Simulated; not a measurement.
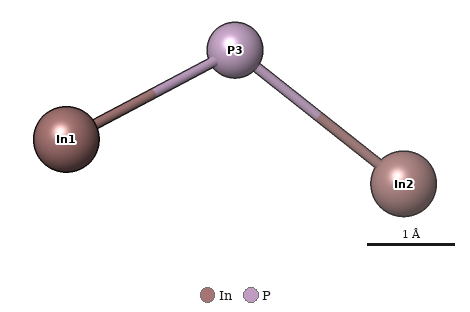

Figure 1. The starting structure (ball-and-stick view, seen at a tilt; atoms are numbered from 1 in the order of the input). Sticks mark near contacts.

In2P: molecular dynamics

In2P, multiplicity 2, computed with UKS revPBE-d3bj/def2-SVP.

The geometry comes from this level: r2SCAN-D4/def2-TZVP. Figures and captions count atoms from 1; the log counts them from 0 in places.

## Input
```yaml
crystal:
  periodic: [false, false, false]
  atoms:
    - {symbol: In, position_ang: [-1.808839, 1.257027, -0.431725]}
    - {symbol: In, position_ang: [1.152114, -1.812462, 0.652703]}
    - {symbol: P, position_ang: [0.656725, 0.555424, -0.220978]}
basis:
  gaussian: {orbitals: def2-SVP}
magnetization: {spin_polarized: true, initial_magnetization: 1}
hamiltonian: {xc: {name: revPBE}, dispersion: d3bj}
md: {timestep: 1 fs, n_steps: 15, ensemble: nvt_langevin, temperature: 500, initial_velocities: maxwell_boltzmann, friction: 0.01, seed: 352}
scf: {omitted_lower_state_checks: [starts]}
```

Machine: 4 threads of Arm Neoverse V1, 23 GiB of memory available, shared host.

Command:
```bash
dft run in.yaml --threads 4 --pin off --events-out ev --progress --plain --max-ram 3916MiB
```

## What the program printed
```
Functional definition: revPBE
  name "revPBE"
  cite "Zhang & Yang, Phys. Rev. Lett. 80, 890 (1998) doi:10.1103/PhysRevLett.80.890"
  cite "Perdew, Burke & Ernzerhof, Phys. Rev. Lett. 77, 3865 (1996) doi:10.1103/PhysRevLett.77.3865"
  parameter kappa = 1.245
  parameter beta = 0.06672455060314922
  exchange = pbe_x(kappa = kappa, mu = beta*pi^2/3)
  correlation = pbe_c(beta = beta)
these checks for a lower state are left out or cut short: starts
839 factors; their error is unknown
mean field evaluation 1: about -19630.0281 eV, gradient 2.3e1 eV
mean field evaluation 2: about -19578.7643 eV, gradient 6.2e1 eV
mean field evaluation 4: about -19634.0879 eV, gradient 8.0e0 eV
mean field evaluation 8: about -19634.9252 eV, gradient 2.8e0 eV
mean field evaluation 16: about -19635.0180 eV, gradient 2.9e-1 eV
mean field evaluation 32: about -19635.0335 eV, gradient 2.8e-2 eV
mean field -19635.03354860 eV, -721.5741738073 hartree, gradient 1.7e-9 eV, S^2 0.755283; 1 other end points of the search recorded, 0 dependent functions left out
the calculation of the forces begins
reference -19635.03359348 eV, -721.5741754567 hartree; 29, 28 occupied and 41, 42 virtual orbitals, 839 factors
md step     0: t =     0.00 fs  T =   333.3 K  F+E_penalty+E_count = -19635.29460958 eV  E_kin = 0.129260 eV  (225 SCF iters)
these checks for a lower state are left out or cut short: starts, cluster_reference, orbital_swaps, neighbouring_geometries, increment
839 factors; their error is unknown
mean field evaluation 64: about -19635.0342 eV, gradient 5.0e-10 eV
mean field -19635.03417102 eV, -721.5741966808 hartree, gradient 5.0e-10 eV, S^2 0.755289; 0 other end points of the search recorded, 0 dependent functions left out
[... from here on the field's lines of each further geometry are left out, up to the last ...]
md step     1: t =     1.00 fs  T =   333.7 K  F+E_penalty+E_count = -19635.29514426 eV  E_kin = 0.129393 eV  (109 SCF iters)
md step     2: t =     2.00 fs  T =   348.8 K  F+E_penalty+E_count = -19635.29514193 eV  E_kin = 0.135242 eV  (250 SCF iters)
md step     3: t =     3.00 fs  T =   329.0 K  F+E_penalty+E_count = -19635.29504979 eV  E_kin = 0.127584 eV  (89 SCF iters)
md step     4: t =     4.00 fs  T =   319.7 K  F+E_penalty+E_count = -19635.29499513 eV  E_kin = 0.123972 eV  (66 SCF iters)
md step     5: t =     5.00 fs  T =   318.3 K  F+E_penalty+E_count = -19635.29503087 eV  E_kin = 0.123444 eV  (77 SCF iters)
md step     6: t =     6.00 fs  T =   289.5 K  F+E_penalty+E_count = -19635.29497911 eV  E_kin = 0.112270 eV  (113 SCF iters)
md step     7: t =     7.00 fs  T =   274.1 K  F+E_penalty+E_count = -19635.29473084 eV  E_kin = 0.106292 eV  (103 SCF iters)
md step     8: t =     8.00 fs  T =   276.3 K  F+E_penalty+E_count = -19635.29451834 eV  E_kin = 0.107151 eV  (57 SCF iters)
md step     9: t =     9.00 fs  T =   260.7 K  F+E_penalty+E_count = -19635.29433921 eV  E_kin = 0.101084 eV  (62 SCF iters)
md step    10: t =    10.00 fs  T =   272.9 K  F+E_penalty+E_count = -19635.29409499 eV  E_kin = 0.105827 eV  (60 SCF iters)
md step    11: t =    11.00 fs  T =   239.4 K  F+E_penalty+E_count = -19635.29378707 eV  E_kin = 0.092838 eV  (112 SCF iters)
md step    12: t =    12.00 fs  T =   216.9 K  F+E_penalty+E_count = -19635.29310245 eV  E_kin = 0.084120 eV  (59 SCF iters)
md step    13: t =    13.00 fs  T =   186.8 K  F+E_penalty+E_count = -19635.29210140 eV  E_kin = 0.072456 eV  (58 SCF iters)
md step    14: t =    14.00 fs  T =   172.4 K  F+E_penalty+E_count = -19635.29120603 eV  E_kin = 0.066865 eV  (58 SCF iters)
the calculation of the forces begins
reference -19635.03030624 eV, -721.5740546529 hartree; 29, 28 occupied and 41, 42 virtual orbitals, 839 factors
these checks for a lower state are left out or cut short: starts
839 factors; their error is unknown
mean field -19635.03026186 eV, -721.5740530218 hartree, gradient 5.1e-6 eV, S^2 0.757977; 0 other end points of the search recorded, 0 dependent functions left out
the calculation of the forces begins
reference -19635.03030624 eV, -721.5740546529 hartree; 29, 28 occupied and 41, 42 virtual orbitals, 839 factors
md step    15: t =    15.00 fs  T =   171.8 K  F+E_penalty+E_count = -19635.29016163 eV  E_kin = 0.066618 eV  (30 SCF iters)
```

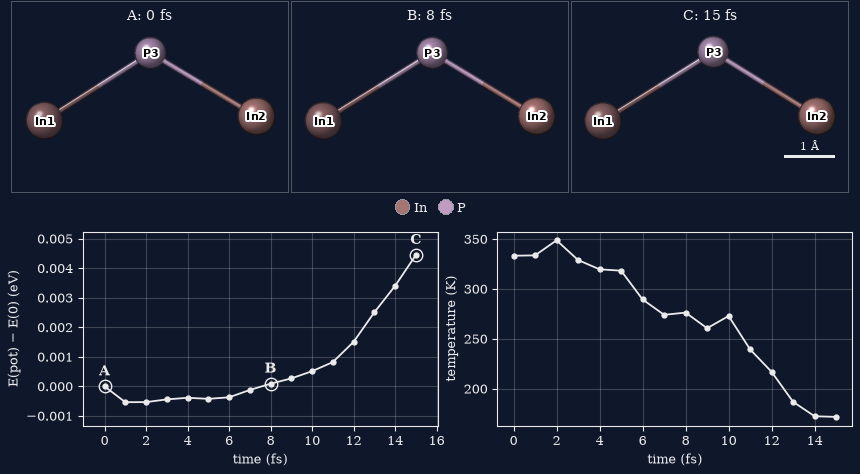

Figure 2. Frames of the molecular dynamics (ball-and-stick, seen at a tilt) above the curves, on which the letters mark them. The trajectory kept here has 16 frames over 15 fs. The temperature starts at 333 K, ranges from 172 to 349 K and averages 225 K over the second half. The potential energy ends 0.004 eV above its first value. After an unweighted best fit of the last frame on the first, the root-mean-square displacement is 0.04 Å.

```
Total energy: -19635.29020601 eV, -721.5836057932 hartree
Atom 0 at    -1.820772     1.294907    -0.424599 Å, force     0.153323    -0.050784     0.014973 eV/Å
Atom 1 at     1.147195    -1.828024     0.651944 Å, force     0.058049    -0.345574     0.125648 eV/Å
Atom 2 at     0.721787     0.521882    -0.201722 Å, force    -0.211372     0.396359    -0.140620 eV/Å
Dipole moment:    -0.285344    -0.161386    -0.016955 e Å
Checks for a lower state left out: starts
```

## Trajectory as extended XYZ (Å, eV, eV/Å), 16 frames, from step=0 to step=15
```
3
Properties=species:S:1:pos:R:3:forces:R:3 step=0 time_fs=0.0 energy=-19635.29461 temperature=333.3
In   -1.8088    1.2570   -0.4317   -0.4173   0.1326  -0.0408
In    1.1521   -1.8125    0.6527    0.0986  -0.4022   0.1481
P     0.6567    0.5554   -0.2210    0.3187   0.2697  -0.1073
3
Properties=species:S:1:pos:R:3:forces:R:3 step=1 time_fs=1.0 energy=-19635.29514 temperature=333.7
In   -1.8103    1.2594   -0.4321   -0.3679   0.1188  -0.0366
In    1.1521   -1.8134    0.6526    0.1048  -0.4372   0.1610
P     0.6604    0.5499   -0.2195    0.2631   0.3183  -0.1244
3
Properties=species:S:1:pos:R:3:forces:R:3 step=2 time_fs=2.0 energy=-19635.29514 temperature=348.8
In   -1.8121    1.2618   -0.4322   -0.3185   0.1040  -0.0319
In    1.1520   -1.8144    0.6523    0.1066  -0.4553   0.1678
P     0.6639    0.5443   -0.2180    0.2119   0.3513  -0.1358
3
Properties=species:S:1:pos:R:3:forces:R:3 step=3 time_fs=3.0 energy=-19635.29505 temperature=329.0
In   -1.8135    1.2644   -0.4318   -0.2704   0.0878  -0.0267
In    1.1519   -1.8157    0.6522    0.0989  -0.4359   0.1607
P     0.6674    0.5390   -0.2170    0.1715   0.3481  -0.1340
3
Properties=species:S:1:pos:R:3:forces:R:3 step=4 time_fs=4.0 energy=-19635.29500 temperature=319.7
In   -1.8149    1.2671   -0.4313   -0.2258   0.0728  -0.0219
In    1.1517   -1.8172    0.6520    0.0925  -0.4199   0.1548
P     0.6707    0.5344   -0.2161    0.1334   0.3471  -0.1330
3
Properties=species:S:1:pos:R:3:forces:R:3 step=5 time_fs=5.0 energy=-19635.29503 temperature=318.3
In   -1.8167    1.2699   -0.4307   -0.1811   0.0578  -0.0172
In    1.1516   -1.8186    0.6519    0.0870  -0.4067   0.1500
P     0.6743    0.5306   -0.2154    0.0942   0.3488  -0.1328
3
Properties=species:S:1:pos:R:3:forces:R:3 step=6 time_fs=6.0 energy=-19635.29498 temperature=289.5
In   -1.8184    1.2727   -0.4300   -0.1366   0.0430  -0.0126
In    1.1517   -1.8198    0.6521    0.0820  -0.3948   0.1457
P     0.6782    0.5273   -0.2145    0.0547   0.3518  -0.1331
3
Properties=species:S:1:pos:R:3:forces:R:3 step=7 time_fs=7.0 energy=-19635.29473 temperature=274.1
In   -1.8196    1.2753   -0.4291   -0.0955   0.0292  -0.0085
In    1.1516   -1.8210    0.6521    0.0773  -0.3836   0.1415
P     0.6825    0.5248   -0.2131    0.0182   0.3544  -0.1330
3
Properties=species:S:1:pos:R:3:forces:R:3 step=8 time_fs=8.0 energy=-19635.29452 temperature=276.3
In   -1.8204    1.2780   -0.4282   -0.0568   0.0165  -0.0047
In    1.1512   -1.8221    0.6521    0.0737  -0.3757   0.1383
P     0.6872    0.5234   -0.2112   -0.0168   0.3591  -0.1336
3
Properties=species:S:1:pos:R:3:forces:R:3 step=9 time_fs=9.0 energy=-19635.29434 temperature=260.7
In   -1.8210    1.2807   -0.4276   -0.0205   0.0049  -0.0013
In    1.1505   -1.8231    0.6521    0.0711  -0.3708   0.1362
P     0.6922    0.5230   -0.2094   -0.0506   0.3659  -0.1349
3
Properties=species:S:1:pos:R:3:forces:R:3 step=10 time_fs=10.0 energy=-19635.29410 temperature=272.9
In   -1.8214    1.2835   -0.4269    0.0128  -0.0056   0.0017
In    1.1498   -1.8240    0.6523    0.0691  -0.3678   0.1349
P     0.6973    0.5230   -0.2079   -0.0819   0.3734  -0.1366
3
Properties=species:S:1:pos:R:3:forces:R:3 step=11 time_fs=11.0 energy=-19635.29379 temperature=239.4
In   -1.8215    1.2862   -0.4261    0.0438  -0.0152   0.0045
In    1.1493   -1.8250    0.6525    0.0677  -0.3666   0.1341
P     0.7024    0.5232   -0.2063   -0.1115   0.3818  -0.1387
3
Properties=species:S:1:pos:R:3:forces:R:3 step=12 time_fs=12.0 energy=-19635.29310 temperature=216.9
In   -1.8214    1.2887   -0.4256    0.0735  -0.0247   0.0073
In    1.1489   -1.8259    0.6525    0.0654  -0.3623   0.1323
P     0.7073    0.5229   -0.2048   -0.1389   0.3870  -0.1396
3
Properties=species:S:1:pos:R:3:forces:R:3 step=13 time_fs=13.0 energy=-19635.29210 temperature=186.8
In   -1.8212    1.2910   -0.4252    0.1022  -0.0342   0.0101
In    1.1483   -1.8265    0.6524    0.0624  -0.3550   0.1295
P     0.7123    0.5223   -0.2037   -0.1646   0.3893  -0.1396
3
Properties=species:S:1:pos:R:3:forces:R:3 step=14 time_fs=14.0 energy=-19635.29121 temperature=172.4
In   -1.8210    1.2930   -0.4249    0.1278  -0.0425   0.0125
In    1.1477   -1.8272    0.6522    0.0602  -0.3504   0.1276
P     0.7170    0.5222   -0.2028   -0.1881   0.3929  -0.1402
3
Properties=species:S:1:pos:R:3:forces:R:3 step=15 time_fs=15.0 energy=-19635.29016 temperature=171.8
In   -1.8208    1.2949   -0.4246    0.1533  -0.0508   0.0150
In    1.1472   -1.8280    0.6519    0.0580  -0.3456   0.1256
P     0.7218    0.5219   -0.2017   -0.2114   0.3964  -0.1406
```

## Key numbers

| quantity | value |
| --- | --- |
| outcome | finished |
| mean temperature over the second half | 225 K |
| trajectory | 15 steps, 15 fs |
| ensemble | nvt_langevin |
| temperature in the input | 500 K |
| time step | 1 fs |
| potential energy (last step) | −19635.2902 eV |
| mean-field energy (last step) | −19635.0303 eV |
| dispersion energy (last step) | −0.2599 eV |
| ⟨S²⟩ (last step) | 0.758 |
| SCF solution under orbital rotations (last step) | stable |
| largest force (length of the vector) (last step) | 0.471 eV/Å |
| dipole moment (last step) | 1.58 D |
| wall time | 41 s (CPU time 2.6 min) |
| peak memory | 0.33 GiB |

So short a trajectory is not equilibrated. The logged temperature at the start can lie below the typed one, since it is counted over all degrees of freedom. The mean temperature stays far from the 500 K of the thermostat over the second half: the run isn't equilibrated.
